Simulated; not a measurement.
# Be (Im-3m, 1 atom in the cell): phonons up a ladder of methods, part 2 of 3

Wanted: the same phonon run on Be (Im-3m, 1 atom in the cell) at several levels of theory.

DFT PBEsol, scalar-relativistic, plane waves, PAW (the session's first sound run).

So far, highest frequency on the path or at a solved wavevector (cm⁻¹): step 4 (phonons at this level, cutoff 420 eV, level PBEsol, PAW) 678.

This is not the structure that Be takes at ambient pressure and room temperature (hexagonal, No. 194); it is a model or a phase of other conditions.

### 5. Relaxation at the next level, cutoff 420 eV, level LDA, PAW

LDA is the simplest rung. It overbinds, so a smaller cell is to be expected. The cell is relaxed at this level first, starting from the base cell; the level goes from PBEsol, PAW to LDA, PAW.

This step: DFT LDA, scalar-relativistic, plane waves, PAW.

input.yaml reads:

```yaml
crystal:
  lattice:
    - [-1.2463463771, 1.2463463771, 1.2463463771]
    - [1.2463463771, -1.2463463771, 1.2463463771]
    - [1.2463463771, 1.2463463771, -1.2463463771]
  atoms:
    - { symbol: Be, position: [0.0, 0.0, 0.0] }
kpoints:
  mp_grid: { grid: [20, 20, 20] }
hamiltonian:
  xc: lda
scf:
  occupations: { method: methfessel_paxton, width: 0.15 }
output:
  forces: true
  stress: true
  eigenvalues: true
relax:
  adjacent_minimum: "off"
  f_tol: 0.001
  max_steps: 60
  cell: { stress_tol: 0.01 }
```

On the command line:

```bash
$ dft run input.yaml --threads 4 --pin off --max-ram 7168MiB --backend cpu --events-out ev --progress --plain --runs-dir out
```

Numbers of over 12 decimals in the logs are rounded to 6 here.

What it wrote:

```text
[...]
Crystal: 1 atoms, lattice volume = 7.744 Å³
Basis set: ecut = 420 eV, 141 PW (Γ)
Bands: 5, of which v1, the nominal top of the filled ones, is band 1 counted from 1 (0 counted from 0)
Symmetry: 48 space group operations
[...]
k-points: 256 of 8000
[...]
-0.000000      -0.000000      -0.009998
  P = ⅓ Tr σ = -0.0100 GPa (-0.100 kbar)
--- Band table (eV; the first three rows and the last of 256) ---
[...]
--- Relaxed structure (4 steps of the walk, 4 accepted, 1 SCFs on fresh bases) ---
[...]
cell:  # Å, volume = 7.4579 Å³
    - [-1.230793, 1.230793, 1.230793]
    - [1.230793, -1.230793, 1.230793]
    - [1.230793, 1.230793, -1.230793]
  atoms:
    - { symbol: Be, position: [0.0, 0.0, 0.0] }
[key lines of the parts left out:]
SCF converged after 3 iterations
Free energy (F): -88.139360 eV
Fermi energy:    9.350919 eV
```

The job ended after 2 s (4 threads of AMD EPYC 9R14 (Zen 4), shared host; peak memory 0.33 GiB).

Relaxation path:

```
step  energy less that of the first step (eV)  largest force component (eV/Å)  pressure (GPa)  volume (Å³)
   1                                   0.0000                          0.0000           -4.71         7.74
   2                                  -0.0033                          0.0000           -2.34         7.59
   3                                  -0.0044                          0.0000            0.11         7.45
   4                                  -0.0044                          0.0000            0.00         7.46
  5*                                  -0.0043                          0.0000           -0.01         7.46
```

Relaxation steps marked * repeat the geometry before them on a plane-wave basis chosen anew for their cell, so energy and pressure can jump there.

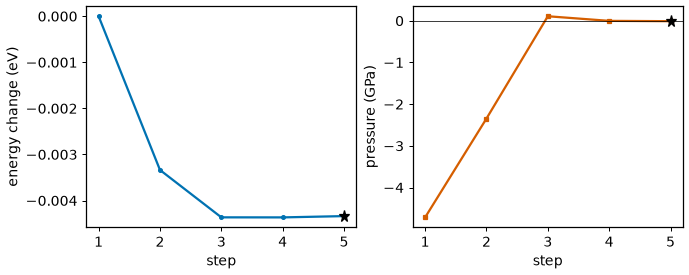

Energy and pressure along the relaxation. Stars mark steps on a basis chosen anew.

```
conventional cell, symmetrised  before  after  change
                         a (Å)   2.493  2.462  -1.2 %
                         b (Å)   2.493  2.462  -1.2 %
                         c (Å)   2.493  2.462  -1.2 %
              volume (Å³/atom)    7.74   7.46  -3.7 %
```

The relaxed structure:

```cif
data_structure
_symmetry_space_group_name_H-M 'P 1'
_symmetry_Int_Tables_number 1
_cell_length_a 2.1318
_cell_length_b 2.1318
_cell_length_c 2.1318
_cell_angle_alpha 109.471
_cell_angle_beta 109.471
_cell_angle_gamma 109.471
_cell_volume 7.46
loop_
_atom_site_label
_atom_site_type_symbol
_atom_site_fract_x
_atom_site_fract_y
_atom_site_fract_z
_atom_site_occupancy
Be1 Be 0.00000 0.00000 0.00000 1
```

Numbers from this step:

```
pressure        : -0.009998 GPa
volume per atom : 7.458 Å³
```

The volume is 7.46 Å³/atom, -3.7 % against the base level.

The cell shrank by 3.7 % in volume.

### 6. Phonons at this level, cutoff 420 eV, level LDA, PAW

Phonons at this level's own cell.

input.yaml reads:

```yaml
crystal:
  lattice:
    - [-1.2307927531, 1.2307927531, 1.2307927531]
    - [1.2307927531, -1.2307927531, 1.2307927531]
    - [1.2307927531, 1.2307927531, -1.2307927531]
  atoms:
    - { symbol: Be, position: [0.0, 0.0, 0.0] }
kpoints:
  mp_grid: { grid: [20, 20, 20] }
hamiltonian:
  xc: lda
scf:
  occupations: { method: methfessel_paxton, width: 0.15 }
output:
  eigenvalues: true
phonons:
  method: dfpt
  qmesh: [4, 4, 4]
  temperatures: { t_max: 1000, t_step: 50 }
  qpath:
    path:
      - [[0.0, 0.0, 0.0], [0.5, -0.5, 0.5], [0.0, 0.0, 0.5], [0.0, 0.0, 0.0], [0.25, 0.25, 0.25], [0.5, -0.5, 0.5]]
      - [[0.25, 0.25, 0.25], [0.0, 0.0, 0.5]]
    npoints: 10
```

What it wrote:

```text
[...]
Crystal: 1 atoms, lattice volume = 7.458 Å³
Basis set: ecut = 420 eV, 141 PW (Γ), exchange–correlation on 30×30×30 points (8 copies of the dense FFT grid, shifted against one another)
Bands: 5, of which v1, the nominal top of the filled ones, is band 1 counted from 1 (0 counted from 0)
Symmetry: 48 space group operations
k-points: 256 of 8000
[...]
E sigma→0 (E₀):  -88.139285 eV
Entropy (-TS):   -0.000307 eV (-0.307 meV/atom)
Fermi energy:    9.350920 eV
[...]
--- Band table (eV; the first three rows and the last of 256) ---
[...]
ASR residual: 4.640e-5 → 0.000e0 eV/Å²; symmetrization residual: 4.827e-16 eV/Å²
  ASR residual per site (eV/Å²): 4.64e-5
  Γ frequencies (cm⁻¹): 0.00 0.00 0.00
--- Phonons (arbitrary-q DFPT): 8 irreducible q on the 4×4×4 mesh ---
[...]
interpolated dispersion: 62 rows × 3 modes
[...]
[key lines of the parts left out:]
SCF converged after 5 iterations
Free energy (F): -88.139361 eV
```

Elapsed: 31 s, on 4 threads; peak memory 1 GiB; 79 s of CPU time.

Interpolated from a 4×4×4 q mesh, rough between the solved points. Phonon branches along the path, in cm⁻¹:

```
    point  branch 1  branch 2  branch 3
        Γ         0         0         0
        H       687       687       687
        N       -93       621       690
        Γ         0         0         0
        P       451       451       451
        H       687       687       687
jump to P       451       451       451
        N       -93       621       690
```

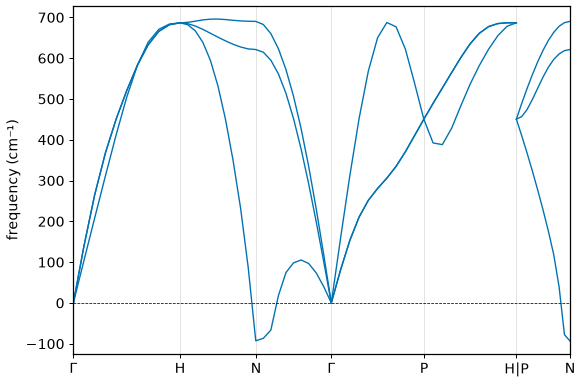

Phonon branches along the path.

The highest frequency on the path or at a solved wavevector is 696.0 cm⁻¹, +17.8 cm⁻¹ against the base run, at a volume -3.7 % from the base. Acoustic zeros apart, the lowest mode solved is imaginary, 92.7i cm⁻¹, so the energy falls along it.

### 7. Relaxation at the next level, cutoff 1197.3 eV, level PBEsol, PseudoDojo NC

Norm-conserving potentials of the PseudoDojo family are used (some regenerated from its inputs), which need a higher cutoff. With all else kept, this tests the treatment of the core. The cell is relaxed at this level first, starting from the base cell; the level goes from PBEsol, PAW to PBEsol, PseudoDojo NC, with a cutoff of 1197 eV.

This step: DFT PBEsol, scalar-relativistic, plane waves, PseudoDojo norm-conserving pseudopotentials.

input.yaml reads:

```yaml
crystal:
  lattice:
    - [-1.2463463771, 1.2463463771, 1.2463463771]
    - [1.2463463771, -1.2463463771, 1.2463463771]
    - [1.2463463771, 1.2463463771, -1.2463463771]
  atoms:
    - { symbol: Be, position: [0.0, 0.0, 0.0] }
kpoints:
  mp_grid: { grid: [20, 20, 20] }
hamiltonian:
  xc: pbesol
  pseudopotentials: { kind: nc, accuracy: standard }
scf:
  occupations: { method: methfessel_paxton, width: 0.15 }
output:
  forces: true
  stress: true
  eigenvalues: true
relax:
  adjacent_minimum: "off"
  f_tol: 0.001
  max_steps: 60
  cell: { stress_tol: 0.01 }
```

What it wrote:

```text
[...]
Crystal: 1 atoms, lattice volume = 7.744 Å³
Basis set: ecut = 1197.300995 eV, 683 PW (Γ), exchange–correlation on 50×50×50 points (8 copies of the dense FFT grid, shifted against one another)
Bands: 6, of which v1, the nominal top of the filled ones, is band 2 counted from 1 (1 counted from 0)
Symmetry: 48 space group operations
[...]
k-points: 256 of 8000
[...]
0.000000      -0.000000       0.008850
  P = ⅓ Tr σ = 0.0088 GPa (0.088 kbar)
--- Band table (eV; the first three rows and the last of 256) ---
[...]
--- Relaxed structure (3 steps of the walk, 3 accepted, 1 SCFs on fresh bases) ---
[...]
cell:  # Å, volume = 7.7873 Å³
    - [-1.248653, 1.248653, 1.248653]
    - [1.248653, -1.248653, 1.248653]
    - [1.248653, 1.248653, -1.248653]
  atoms:
    - { symbol: Be, position: [0.0, 0.0, 0.0] }
[key lines of the parts left out:]
SCF converged after 4 iterations
Free energy (F): -377.675501 eV
Fermi energy:    9.775371 eV
```

Elapsed: 3.1 s, on 4 threads; peak memory 0.38 GiB; 8.1 s of CPU time.

The steps of the relaxation:

```
step  energy less that of the first step (eV)  largest force component (eV/Å)  pressure (GPa)  volume (Å³)
   1                                   0.0000                          0.0000            0.71         7.74
   2                                  -0.0001                          0.0000            0.33         7.77
   3                                  -0.0001                          0.0000            0.00         7.79
  4*                                  -0.0001                          0.0000            0.01         7.79
```

Relaxation steps marked * repeat the geometry before them on a plane-wave basis chosen anew for their cell, so energy and pressure can jump there.

```
conventional cell, symmetrised  before  after  change
                         a (Å)   2.493  2.497  +0.2 %
                         b (Å)   2.493  2.497  +0.2 %
                         c (Å)   2.493  2.497  +0.2 %
              volume (Å³/atom)    7.74   7.79  +0.6 %
```

Final coordinates:

```cif
data_structure
_symmetry_space_group_name_H-M 'P 1'
_symmetry_Int_Tables_number 1
_cell_length_a 2.1627
_cell_length_b 2.1627
_cell_length_c 2.1627
_cell_angle_alpha 109.471
_cell_angle_beta 109.471
_cell_angle_gamma 109.471
_cell_volume 7.79
loop_
_atom_site_label
_atom_site_type_symbol
_atom_site_fract_x
_atom_site_fract_y
_atom_site_fract_z
_atom_site_occupancy
Be1 Be 0.00000 0.00000 0.00000 1
```

The volume is 7.79 Å³/atom, +0.6 % against the base level.

The cell grew by 0.6 % in volume.

### 8. Phonons at this level, cutoff 1197.3 eV, level PBEsol, PseudoDojo NC

Phonons at this level's own cell.

input.yaml, the sections that differ from step 7:

```yaml
crystal:
  lattice:
    - [-1.2486528051, 1.2486528051, 1.2486528051]
    - [1.2486528051, -1.2486528051, 1.2486528051]
    - [1.2486528051, 1.2486528051, -1.2486528051]
  atoms:
    - { symbol: Be, position: [0.0, 0.0, 0.0] }
output:
  eigenvalues: true
phonons:
  method: dfpt
  qmesh: [4, 4, 4]
  temperatures: { t_max: 1000, t_step: 50 }
  qpath:
    path:
      - [[0.0, 0.0, 0.0], [0.5, -0.5, 0.5], [0.0, 0.0, 0.5], [0.0, 0.0, 0.0], [0.25, 0.25, 0.25], [0.5, -0.5, 0.5]]
      - [[0.25, 0.25, 0.25], [0.0, 0.0, 0.5]]
    npoints: 10
# kpoints, hamiltonian, scf: as in step 7
# relax: removed
```

What it wrote:

```text
[...]
Crystal: 1 atoms, lattice volume = 7.787 Å³
Basis set: ecut = 1197.300995 eV, 683 PW (Γ), exchange–correlation on 50×50×50 points (8 copies of the dense FFT grid, shifted against one another)
Bands: 6, of which v1, the nominal top of the filled ones, is band 2 counted from 1 (1 counted from 0)
Symmetry: 48 space group operations
k-points: 256 of 8000
[...]
E sigma→0 (E₀):  -377.675435 eV
Entropy (-TS):   -0.000262 eV (-0.262 meV/atom)
Fermi energy:    9.775370 eV
[...]
--- Band table (eV; the first three rows and the last of 256) ---
[...]
ASR residual: 2.375e-4 → 0.000e0 eV/Å²; symmetrization residual: 8.132e-20 eV/Å²
  ASR residual per site (eV/Å²): 2.37e-4
  Γ frequencies (cm⁻¹): 0.00 0.00 0.00
--- Phonons (arbitrary-q DFPT): 8 irreducible q on the 4×4×4 mesh ---
[...]
interpolated dispersion: 62 rows × 3 modes
[...]
[key lines of the parts left out:]
SCF converged after 5 iterations
Free energy (F): -377.675501 eV
```

Elapsed: 69 s, on 4 threads; peak memory 3.3 GiB; 3 min of CPU time.

Interpolated from a 4×4×4 q mesh, rough between the solved points. Phonon branches along the path, in cm⁻¹:

```
    point  branch 1  branch 2  branch 3
        Γ         0         0         0
        H       670       670       670
        N      -106       604       677
        Γ         0         0         0
        P       441       441       441
        H       670       670       670
jump to P       441       441       441
        N      -106       604       677
```

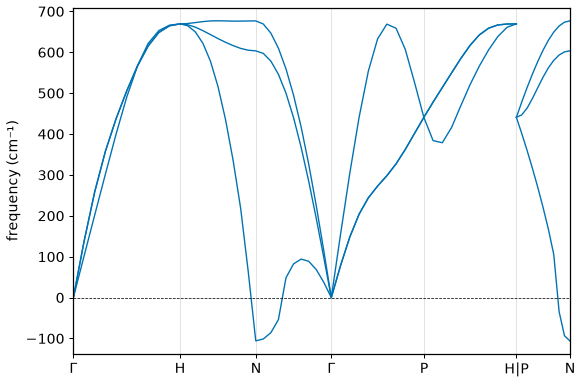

Phonon branches along the path.

The highest frequency on the path or at a solved wavevector is 677.1 cm⁻¹, -1.1 cm⁻¹ against the base run, at a volume +0.6 % from the base. Acoustic zeros apart, the lowest mode solved is imaginary, 105.8i cm⁻¹, so the energy falls along it.

### 9. Relaxation at the next level, cutoff 1197.3 eV, level LDA, NC

LDA is the simplest rung. It overbinds, so a smaller cell is to be expected. Norm-conserving potentials are used, which need a higher cutoff. The cell is relaxed at this level first, starting from the base cell; the level goes from PBEsol, PAW to LDA, NC, with a cutoff of 1197 eV. More than one thing changes, so a shift can't be laid on one alone.

This step: DFT LDA, scalar-relativistic, plane waves, norm-conserving pseudopotentials.

input.yaml reads:

```yaml
crystal:
  lattice:
    - [-1.2463463771, 1.2463463771, 1.2463463771]
    - [1.2463463771, -1.2463463771, 1.2463463771]
    - [1.2463463771, 1.2463463771, -1.2463463771]
  atoms:
    - { symbol: Be, position: [0.0, 0.0, 0.0] }
kpoints:
  mp_grid: { grid: [20, 20, 20] }
hamiltonian:
  xc: lda
  pseudopotentials: { kind: nc }
scf:
  occupations: { method: methfessel_paxton, width: 0.15 }
output:
  forces: true
  stress: true
  eigenvalues: true
relax:
  adjacent_minimum: "off"
  f_tol: 0.001
  max_steps: 60
  cell: { stress_tol: 0.01 }
```

What it wrote:

```text
[...]
Crystal: 1 atoms, lattice volume = 7.744 Å³
Basis set: ecut = 1197.300995 eV, 683 PW (Γ)
Bands: 6, of which v1, the nominal top of the filled ones, is band 2 counted from 1 (1 counted from 0)
Symmetry: 48 space group operations
[...]
k-points: 256 of 8000
[...]
0.000000      -0.000000      -0.000134
  P = ⅓ Tr σ = -0.0001 GPa (-0.001 kbar)
--- Band table (eV; the first three rows and the last of 256) ---
[...]
--- Relaxed structure (5 steps of the walk, 5 accepted, 2 SCFs on fresh bases) ---
[...]
cell:  # Å, volume = 7.4722 Å³
    - [-1.231581, 1.231581, 1.231581]
    - [1.231581, -1.231581, 1.231581]
    - [1.231581, 1.231581, -1.231581]
  atoms:
    - { symbol: Be, position: [0.0, 0.0, 0.0] }
[key lines of the parts left out:]
SCF converged after 3 iterations
Free energy (F): -376.237952 eV
Fermi energy:    10.023112 eV
```

Wall time 5 s (4 threads); peak memory 0.38 GiB; 13 s of CPU time.

The steps of the relaxation:

```
step  energy less that of the first step (eV)  largest force component (eV/Å)  pressure (GPa)  volume (Å³)
   1                                   0.0000                          0.0000           -4.48         7.74
   2                                  -0.0030                          0.0000           -2.20         7.60
   3                                  -0.0040                          0.0000            0.09         7.47
   4                                  -0.0040                          0.0000            0.00         7.47
  5*                                  -0.0039                          0.0000           -0.03         7.47
   6                                  -0.0039                          0.0000            0.00         7.47
  7*                                  -0.0039                          0.0000            0.00         7.47
```

Relaxation steps marked * repeat the geometry before them on a plane-wave basis chosen anew for their cell, so energy and pressure can jump there.

```
conventional cell, symmetrised  before  after  change
                         a (Å)   2.493  2.463  -1.2 %
                         b (Å)   2.493  2.463  -1.2 %
                         c (Å)   2.493  2.463  -1.2 %
              volume (Å³/atom)    7.74   7.47  -3.5 %
```

The relaxed structure:

```
Be
1.0
    -1.23158    1.23158    1.23158
     1.23158   -1.23158    1.23158
     1.23158    1.23158   -1.23158
Be
1
Direct
  0.00000 0.00000 0.00000
```

The volume is 7.47 Å³/atom, -3.5 % against the base level.

The cell shrank by 3.5 % in volume.

(Part 2 of 3 ends here.)

[Logs are printed without paths, hosts, clocks, repeated set-up lines and the standing remarks that a program may print on its own settings, such as how far it seeks lower states.]

[Hosts, paths, dates, database ids (printed as entryN), source tags and the programs' standing remarks are cut or masked in the printed files.]
